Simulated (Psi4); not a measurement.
# r2SCAN/def2-TZVPPD run of BrCl (bromine chloride)

Aim: the vertical singlet–triplet gap of BrCl (bromine chloride) at r2SCAN/def2-TZVPPD, from 2 runs. 

Program for the calculation: Psi4 1.11.

**Measured values to compare with.**

From NIST CCCBDB, for the gas: dipole moment 0.52 D.

How close the calculation comes is told below.

## 1. The molecule

The species is BrCl (2 atoms), meant as a singlet with charge 0. As SMILES, `ClBr`. The bond length is the measured one.

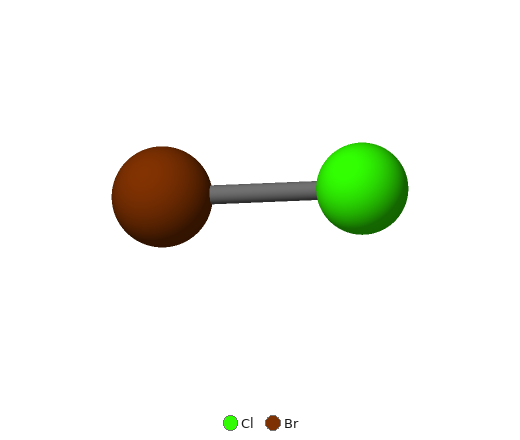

The structure, seen from a chosen angle (chlorine green, bromine brown).

## 2. A single-point energy at r2SCAN/def2-TZVPPD

job.py

```python
import psi4

psi4.set_memory(1600000000)
psi4.set_num_threads(1)
psi4.set_output_file('brcl.out', False)

m = psi4.geometry("""
0 1
Cl     0.00000000     0.00000000     0.00000000
Br     0.00000000     0.00000000     4.03657783
units bohr
symmetry c1
""")

psi4.set_options({
    'reference': 'rks',
    'puream': True,
    'e_convergence': 1e-09,
    'd_convergence': 1e-08,
    'scf_type': 'pk',
    'dft_radial_points': 99,
    'dft_spherical_points': 590,
})

E, wfn = psi4.energy("r2scan/def2-TZVPPD", molecule=m, return_wfn=True)
psi4.oeprop(wfn, "DIPOLE", "MULLIKEN_CHARGES", "WIBERG_LOWDIN_INDICES", title="R2SCAN")
print('E =', round(E, 9))
```

Started as:

```console
$ python job.py
```

brcl.out:

```text
[...]
  Running in c1 symmetry.
[...]
  Nuclear repulsion =  147.402087872042841
[...]
  Multiplicity = 1
[...]
  Nalpha       = 26
  Nbeta        = 26
[...]
    Number of basis functions: 108
[...]
   @RKS iter   1: -3033.97690079255517   -1.16232e+00   1.44332e-02 ADIIS/DIIS
[...]
   @RKS iter  11: -3034.30066287011778   -4.09273e-12   8.13148e-10 DIIS
[...]
    Orbital Energies [Eh]
    ---------------------
    Doubly Occupied:
       1A   -482.276743     2A   -101.234882     3A    -62.350254
       4A    -56.133505     5A    -56.127778     6A    -56.127778
       7A     -9.409001     8A     -8.682825     9A     -7.156209
      10A     -7.142703    11A     -7.142703    12A     -6.494215
      13A     -6.474457    14A     -6.474457    15A     -2.590059
      16A     -2.585078    17A     -2.585078    18A     -2.570754
      19A     -2.570753    20A     -0.861153    21A     -0.715081
      22A     -0.435727    23A     -0.362916    24A     -0.362916
      25A     -0.270747    26A     -0.270747
[...]
  @RKS Final Energy: -3034.30066287011778
   => Energetics <=
    Nuclear Repulsion Energy =            147.4020878720428414
    One-Electron Energy =               -4510.4989597479525401
    Two-Electron Energy =                1448.3126646130212976
    DFT Exchange-Correlation Energy =    -119.5164556072294033
    Empirical Dispersion Energy =           0.0000000000000000
    VV10 Nonlocal Energy =                  0.0000000000000000
    Total Energy =                      -3034.3006628701177760
[...]
 Multipole Moments:
 ------------------------------------------------------------------------------------
     Multipole            Electronic (a.u.)      Nuclear  (a.u.)        Total (a.u.)
 ------------------------------------------------------------------------------------
 L = 1.  Multiply by 2.5417464519 to convert [e a0] to [Debye]
 Dipole X            :          0.0000000            0.0000000            0.0000000
 Dipole Y            :          0.0000000            0.0000000            0.0000000
 Dipole Z            :          4.3416327           -4.1717849            0.1698477
 Magnitude           :                                                    0.1698477
[...]
  Mulliken Charges: (a.u.)
   Center  Symbol    Alpha    Beta     Spin     Total
       1    CL     8.53656  8.53656  0.00000 -0.07313
       2    BR    17.46344 17.46344  0.00000  0.07313
   Total alpha = 26.00000, Total beta = 26.00000, Total charge = -0.00000
  Wiberg Bond Indices using Orthogonal Lowdin Orbitals:
[...]
```

Standard output:

```text
E = -3034.30066287
```

It took 11 s on 1 thread of Intel Xeon 6975P-C (Granite Rapids), shared host; peak memory 0.6 GiB.

## 3. The triplet: energy and forces at U-r2SCAN/def2-TZVPPD

brcl.xyz

```xyz
2
BrCl
Cl     0.000000     0.000000     0.000000
Br     0.000000     0.000000     2.136065
```

brcl_ase.py

```python
import numpy as np
from ase.calculators.psi4 import Psi4
from ase.io import read

a = read('brcl.xyz')
calc = Psi4(atoms=a, method='r2scan', basis='def2-TZVPPD', memory='1600MB', num_threads=1, charge=0, multiplicity=3, label='psi4-calc', reference='uks')
calc.psi4.set_options({'puream': True, 'e_convergence': 1e-09, 'd_convergence': 1e-08, 'scf_type': 'pk', 'dft_radial_points': 99, 'dft_spherical_points': 590, 'maxiter': 100})
a.calc = calc

forces = a.get_forces()
print(f'energy: {a.get_potential_energy():.6f} eV')
print('forces / eV A^-1')
print(np.round(forces, 5))
```

Started as:

```console
$ python brcl_ase.py
```

psi4-calc.dat:

```text
[...]
  Running in c1 symmetry.
[...]
  Nuclear repulsion =  147.402087646513593
[...]
  Multiplicity = 3
[...]
  Nalpha       = 27
  Nbeta        = 25
[...]
    Number of basis functions: 108
[...]
   @UKS iter   1: -3033.86974327210601   -1.05515e+00   1.46224e-02 DIIS/ADIIS
[...]
   @UKS iter  69: -3034.21300385367613   -7.86713e-10   3.63490e-09 DIIS
[...]
   @S^2 Observed:                2.006326074E+00
[...]
    Orbital Energies [Eh]
    ---------------------
    Alpha Occupied:
       1A   -482.276898     2A   -101.224638     3A    -62.349480
       4A    -56.131779     5A    -56.131123     6A    -56.126973
       7A     -9.398758     8A     -8.684364     9A     -7.143167
      10A     -7.142689    11A     -7.132218    12A     -6.488156
      13A     -6.486479    14A     -6.474757    15A     -2.589985
      16A     -2.589608    17A     -2.580810    18A     -2.579520
      19A     -2.577052    20A     -0.872700    21A     -0.740804
      22A     -0.442286    23A     -0.396431    24A     -0.367965
      25A     -0.312683    26A     -0.280127    27A     -0.184117
    Alpha Virtual:
[...]
  @UKS Final Energy: -3034.21300385367613
   => Energetics <=
    Nuclear Repulsion Energy =            147.4020876465135927
    One-Electron Energy =               -4510.5340422928757107
    Two-Electron Energy =                1448.4594892144975802
    DFT Exchange-Correlation Energy =    -119.5405384218119167
    Empirical Dispersion Energy =           0.0000000000000000
    VV10 Nonlocal Energy =                  0.0000000000000000
    Total Energy =                      -3034.2130038536761276
  UHF NO Occupations:
  HONO-2 :   25  A 1.9989359
  HONO-1 :   26  A 1.0000000
[...]
 Multipole Moments:
 ------------------------------------------------------------------------------------
     Multipole            Electronic (a.u.)      Nuclear  (a.u.)        Total (a.u.)
 ------------------------------------------------------------------------------------
 L = 1.  Multiply by 2.5417464519 to convert [e a0] to [Debye]
 Dipole X            :          0.0000001            0.0000000            0.0000001
 Dipole Y            :         -0.0000002            0.0000000           -0.0000002
 Dipole Z            :          4.3280109           -4.1717849            0.1562260
 Magnitude           :                                                    0.1562260
[...]
  -Total Gradient:
     Atom            X                  Y                   Z
    ------   -----------------  -----------------  -----------------
       1       -0.000000000033     0.000000000061     0.104446046647
       2        0.000000000101    -0.000000000174    -0.105086676039
[...]
```

Standard output:

```text
energy: -82565.141328 eV
forces / eV A^-1
[[ 0.      -0.      -5.37083]
 [-0.       0.       5.40377]]
```

It took 89 s on 1 thread of Intel Xeon 6975P-C (Granite Rapids), shared host; peak memory 0.65 GiB.

## 4. Summary of results

At r2SCAN/def2-TZVPPD:

| quantity | value |
| --- | --- |
| singlet: total energy | -3034.30066 Eh |
| singlet: dipole moment | 0.43 D |
| singlet: HOMO energy | -7.37 eV |
| singlet: LUMO energy | -4.32 eV |
| singlet: HOMO–LUMO gap | 3.04 eV |
| triplet: total energy | -3034.21300 Eh |
| triplet: dipole moment | 0.40 D |
| triplet: HOMO energy (highest over α and β) | -5.01 eV |
| triplet: ⟨S²⟩ | 2.006 |
| triplet: largest force on an atom | 5.404 eV/Å |
| vertical energy of the triplet above the singlet | 2.385 eV |

In words: At this shape the triplet lies 2.39 eV (230 kJ/mol) above the singlet. At r2SCAN/def2-TZVPPD: The measured dipole moment is 0.52 D (NIST CCCBDB); the computed value is 0.09 D (17 %) too low.
